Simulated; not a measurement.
# Lu on the Al site in AlN: how the atoms around it move

Lu on the Al site in AlN, a crystal with space group P6₃mc: charge state −1, in a supercell of 72 atoms whose total spin moment was set to 1 μB. The atoms were relaxed with r²SCAN.

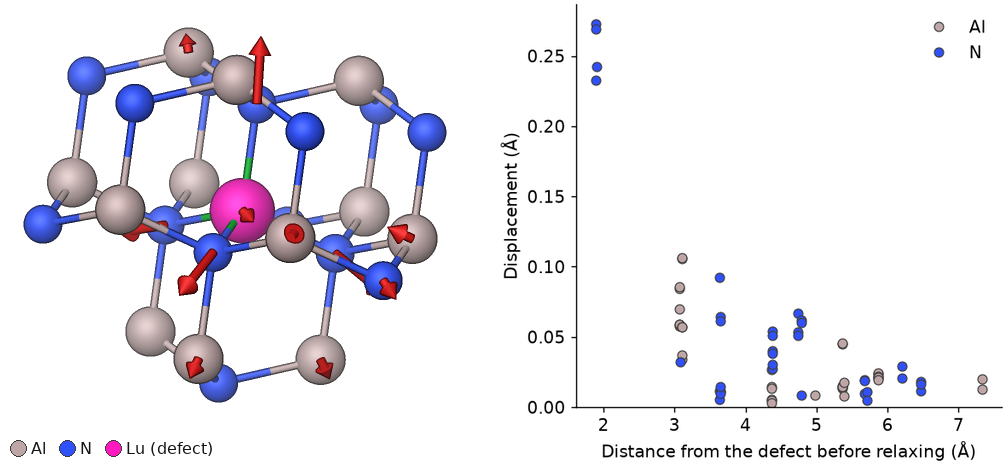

Left: the surroundings of the defect before relaxing, with arrows 5 times as long as the displacements. Right: how far each other atom moves.

The nearest neighbours of the Lu atom are four N. Their distance from it grows from 1.89 to 2.14 Å on average. They don't all do so alike: afterwards they lie between 2.11 and 2.17 Å away. The largest displacement of another atom is 0.27 Å; beyond 4.7 Å, half the shortest distance between a defect and its periodic image, no atom moves by more than 0.07 Å.

The run (relaxation of atoms, r2SCAN, spin-polarised, LuAl35N36, 72 atoms, charge -1, k-mesh 1×1×1, cutoff 500 eV) took 5.6 min on 4 threads of Arm Neoverse V2, shared host.
